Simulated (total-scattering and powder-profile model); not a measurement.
# A simulated diffractometer scan of EuNi₂As₂

EuNi₂As₂ in the tetragonal space group I4/mmm, a = 4.087 Å and c = 10.127 Å (computed by DFT). The scan is simulated, not measured: kinematic lines for Cu Kα₁ and Kα₂ radiation, an instrument's peak width, crystallites of 25 nm and a microstrain of 0.02 %, a background and counting noise; each point is the mean of 13 steps.

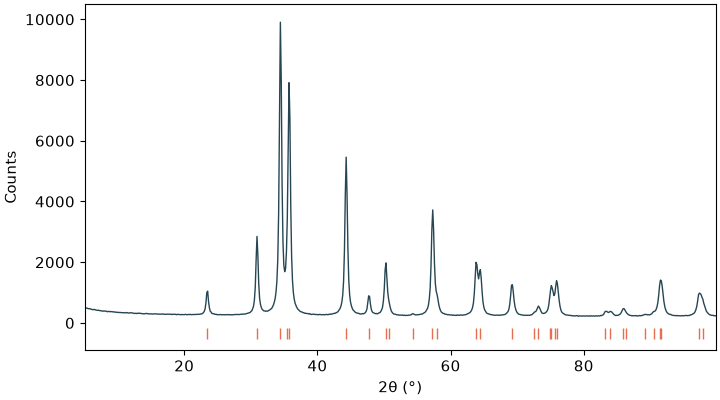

The ticks mark the lines that reach 0.4 % of the strongest. Of the 22 that reach 3 % of the strongest, 17 form maxima of their own and five merge with neighbours. The highest peak, at 34.46°, is (103) with d = 2.603 Å. Kα₂ sets a second peak of half the height beside each line, 0.32° higher for (316) at 97.3°, where a line is 0.56° wide, so that the two merge.
